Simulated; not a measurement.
# EuNi2Ge2: which magnetic order is lowest, part 2 of 2

Wanted: the moments of EuNi2Ge2 and the energy of each order that was tried.

Plane-wave spin-polarised DFT; first run at LDA with U = 3.6 eV on Eu f; each input names its own settings.

So far. Step 2 (Order 1, typed as ferro +++): The run ends ferromagnetic, with moments up to 6.81 μB; some typed moments fell under 0.15 μB. Step 3 (Run 2 (ferri ++−)): The run ends ferromagnetic, with moments up to 6.81 μB; some typed moments fell under 0.15 μB.

In doubt: couplings from runs with rigid moments are approximate, which bears on exchange couplings and what follows from them.

### Step 5. Run 4 (antiferro q=(1/2,1/2,1/2) +−+−−+)

Level of this step: LDA with U = 3.6 eV on Eu f; plane-wave spin-polarised DFT, collinear, default PAW files, self-consistent single point.

This order needs a doubled cell of 10 atoms.

Input file input.yaml:

```yaml
crystal:
  lattice:
    - [-4.1062990992, 4.1062990992, 10.0492602558]
    - [0.0, 0.0, 10.0492602558]
    - [0.0, 4.1062990992, 0.0]
  atoms:
    - { symbol: Eu, position: [0.0, 0.0, 0.0], spin: 7.0 }
    - { symbol: Eu, position: [0.5, 0.0, 0.0], spin: -7.0 }
    - { symbol: Ni, position: [0.5, 0.75, 0.5], spin: 1.0 }
    - { symbol: Ni, position: [0.0, 0.75, 0.5], spin: -1.0 }
    - { symbol: Ni, position: [0.0, 0.25, 0.5], spin: -1.0 }
    - { symbol: Ni, position: [0.5, 0.25, 0.5], spin: 1.0 }
    - { symbol: Ge, position: [0.0, 0.63527249, 0.0] }
    - { symbol: Ge, position: [0.5, 0.63527249, 0.0] }
    - { symbol: Ge, position: [0.0, 0.36472751, 0.0] }
    - { symbol: Ge, position: [0.5, 0.36472751, 0.0] }
magnetization:
  spin_polarized: true
kpoints:
  mp_grid: { grid: [6, 12, 12] }
hamiltonian:
  xc: lda
  hubbard:
    sites: [{ species: Eu, l: f, u_eff: 3.6 }]
    projectors: ortho-atomic
scf:
  occupations: { method: fermi_dirac, width: 0.1 }
checkpoint:
  write: ground.run
  compress: false
  write_wavefunctions: false
  write_every: 100000
```

On the command line:

```bash
$ dft run input.yaml --threads 4 --pin off --max-ram 8192MiB --backend cpu --events-out ev --progress --plain --runs-dir out
```

Numbers of over 12 decimals in the logs are rounded to 6 here.

Log:

```text
basis.fft_grid_basis auto: the FFT boxes are laid along the combinations [[1, -1, -1], [0, 1, 0], [0, 0, 1]] of the cell's own vectors, 4.106, 10.049 and 4.106 Å long. The dense box has 30×72×30 points. Along the cell's own vectors, as sized, it would have 80×72×30, 2.67 times as many. basis.fft_grid_basis: typed keeps the cell's own vectors: state it where this run's energies or levels are differenced outside the engine with another run's, or held beside a run that keeps those vectors.
Engine: dft, aarch64-unknown-linux-gnu
Pseudopotentials: kind: paw
[...]
SCF iter  12: F=—  HF=-57093.465891 eV  |F-HF|=—  |Δ(HF+E_count)|=   1.47e-2  Δρ=1.43e-3 (↑1.43e-3 ↓1.41e-3)  dr2=1.23e-2  dr2_m=1.40e-3  M=0.001 μB ∫|m|=14.173 μB  β_m=0.38  ethr=3.02e-6  ⟨swp⟩=2.3  Hψ=60089  notcnv=0
SCF iter  13: F=—  HF=-57093.470976 eV  |F-HF|=—  |Δ(HF+E_count)|=   5.09e-3  Δρ=1.31e-3 (↑1.31e-3 ↓1.31e-3)  dr2=6.19e-3  dr2_m=8.28e-4  M=0.003 μB ∫|m|=14.149 μB  β_m=0.58  ethr=3.02e-6  ⟨swp⟩=3.2  Hψ=82181  notcnv=0
SCF iter  14: F=—  HF=-57093.471735 eV  |F-HF|=—  |Δ(HF+E_count)|=   7.59e-4  Δρ=2.98e-4 (↑2.98e-4 ↓2.92e-4)  dr2=9.12e-4  dr2_m=4.66e-6  M=0.001 μB ∫|m|=14.158 μB  β_m=0.62  ethr=3.02e-6  ⟨swp⟩=2.0  Hψ=74543  notcnv=0
```

Wall time 5 min (4 threads of Arm Neoverse V2, shared host); peak memory 4.5 GiB.

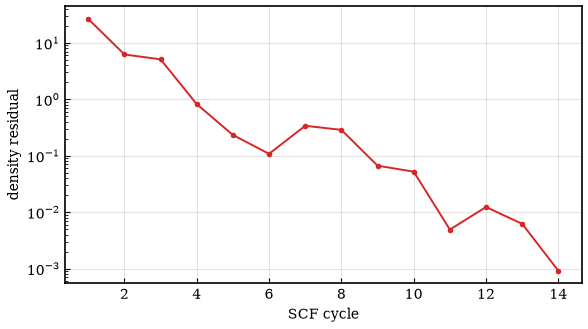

Residual by cycle in this run.

The run was cut off at its time limit.

After 14 cycles the residual stands at 9.1e-4.

### Step 6. Start 5: antiferro q=(0,0,1/2) +−+−+−

This order needs a doubled cell of 10 atoms.

input.yaml, the sections that differ from step 5:

```yaml
crystal:
  lattice:
    - [-2.0531495496, 2.0531495496, 5.0246301279]
    - [2.0531495496, -2.0531495496, 5.0246301279]
    - [4.1062990992, 4.1062990992, -10.0492602558]
  atoms:
    - { symbol: Eu, position: [0.0, 0.0, 0.0], spin: 7.0 }
    - { symbol: Eu, position: [0.0, 0.0, 0.5], spin: -7.0 }
    - { symbol: Ni, position: [0.25, 0.75, 0.25], spin: 1.0 }
    - { symbol: Ni, position: [0.25, 0.75, 0.75], spin: -1.0 }
    - { symbol: Ni, position: [0.75, 0.25, 0.25], spin: 1.0 }
    - { symbol: Ni, position: [0.75, 0.25, 0.75], spin: -1.0 }
    - { symbol: Ge, position: [0.63527249, 0.63527249, 0.0] }
    - { symbol: Ge, position: [0.63527249, 0.63527249, 0.5] }
    - { symbol: Ge, position: [0.36472751, 0.36472751, 0.0] }
    - { symbol: Ge, position: [0.36472751, 0.36472751, 0.5] }
kpoints:
  mp_grid: { grid: [12, 12, 6] }
# magnetization, hamiltonian, scf, checkpoint: as in step 5
```

Log:

```text
Engine: dft, aarch64-unknown-linux-gnu
Pseudopotentials: kind: paw
Pseudopotential: Eu, paw, valence charge 17, recommended cutoff 420 eV (normal), Eu.paw
Pseudopotential: Ni, paw, valence charge 18, recommended cutoff 420 eV (normal), Ni.paw
Pseudopotential: Ge, paw, valence charge 14, recommended cutoff 420 eV (normal), Ge.paw
Functional definition: SPW92
  exchange = slater_x
  correlation = pw_c
Crystal: 10 atoms, lattice volume = 169.448 Å³
Basis set: ecut = 420 eV, 3343 PW (Γ)
[...]
SCF iter  11: F=—  HF=-57093.462645 eV  |F-HF|=—  |Δ(HF+E_count)|=   1.55e-2  Δρ=1.50e-3 (↑1.23e-3 ↓1.50e-3)  dr2=1.05e-2  dr2_m=2.86e-4  M=0.001 μB ∫|m|=14.145 μB  β_m=0.77  ethr=1.94e-5  ⟨swp⟩=2.8  Hψ=63387  notcnv=0
SCF iter  12: F=—  HF=-57093.470481 eV  |F-HF|=—  |Δ(HF+E_count)|=   7.84e-3  Δρ=1.81e-3 (↑1.81e-3 ↓1.71e-3)  dr2=1.90e-2  dr2_m=3.84e-4  M=0.005 μB ∫|m|=14.124 μB  β_m=0.61  ethr=6.46e-6  ⟨swp⟩=2.1  Hψ=64480  notcnv=0
SCF iter  13: F=—  HF=-57093.467937 eV  |F-HF|=—  |Δ(HF+E_count)|=   2.54e-3  Δρ=9.33e-4 (↑9.33e-4 ↓8.48e-4)  dr2=5.01e-3  dr2_m=1.35e-4  M=0.005 μB ∫|m|=14.128 μB  β_m=0.80  ethr=6.46e-6  ⟨swp⟩=2.0  Hψ=35885  notcnv=0
```

Elapsed: 5 min, on 4 threads; peak memory 4.6 GiB.

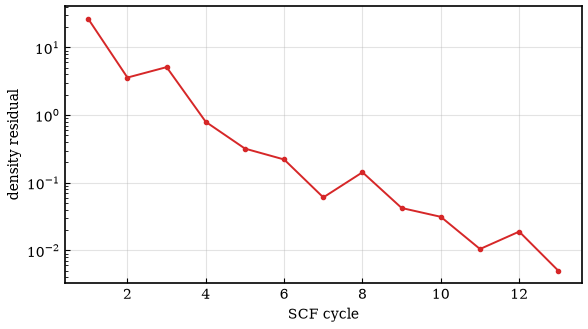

Residual by cycle in this run.

The run was cut off at its time limit.

After 13 cycles the residual stands at 0.0050.

### Step 7. The states side by side

Lowest of the starts tried; no proof of the ground state; magnetic atoms are those with over 0.25 μB in the lowest state with moments; «order kept» is no where a typed moment turned over or fell under 0.15 μB. Ranking, by row:

| typed order | final state | order kept | energy over the lowest (meV an atom) | energy (meV a magnetic atom) | largest moment (μB) | net moment (μB a cell) | atoms |
| --- | --- | --- | --- | --- | --- | --- | --- |
| ferri ++- | ferromagnetic | no | 0 | 0 | 6.81 | 7.065 | 5 |
| ferro +++ | ferromagnetic | no | 0 | 0 | 6.81 | 7.065 | 5 |

### Step 8. What came out

```yaml
lowest_state_found: ferromagnetic (typed ferri ++−)
largest_site_moment_in_that_state: 6.81 μB
net_moment_a_cell_in_that_state: 7.07 μB
```

Of the runs that finished, the ferromagnetic state from the start «ferri ++−» lies lowest, with moments up to 6.81 μB. A coupling run on the lowest state with moments reads a negative rotation (-2.7 meV a cell at q = (-0.50, -0.50, -0.50) of its cell, a point of a coarse mesh), so another order, collinear or not, may lie lower; for orders in the ranking the self-consistent energies outweigh this reading. Not in the ranking, since the run did not finish: «antiferro q=(0,0,1/2) +−+−−+», «antiferro q=(1/2,1/2,1/2) +−+−−+» and «antiferro q=(0,0,1/2) +−+−+−».

To bear in mind: Only free energies at a smearing of 0.1 eV are compared; with states at the Fermi level the differences shift at zero width. Only 1 distinct collinear end states were compared; further patterns, canted and longer-period orders are not in the ranking. The cell is a computed entry of a database, at its computed volume; whether it is the phase that this substance takes at low temperature was not checked, so the results belong to this structure alone. The 4f shell is half filled, so it carries no orbital moment to first order.

[Logs and program files are shortened in this print: banners, set-up blocks, solver, clock and traceback lines can be left out without a mark of their own.]

[Logs are printed without paths, hosts, clocks, repeated set-up lines and the standing remarks that a program may print on its own settings, such as how far it seeks lower states.]

[Hosts, paths, dates, database ids (printed as entryN), source tags and the programs' standing remarks are cut or masked in the printed files.]

[Where a cell is said to come from a database of computed structures, the database is the Materials Project.]
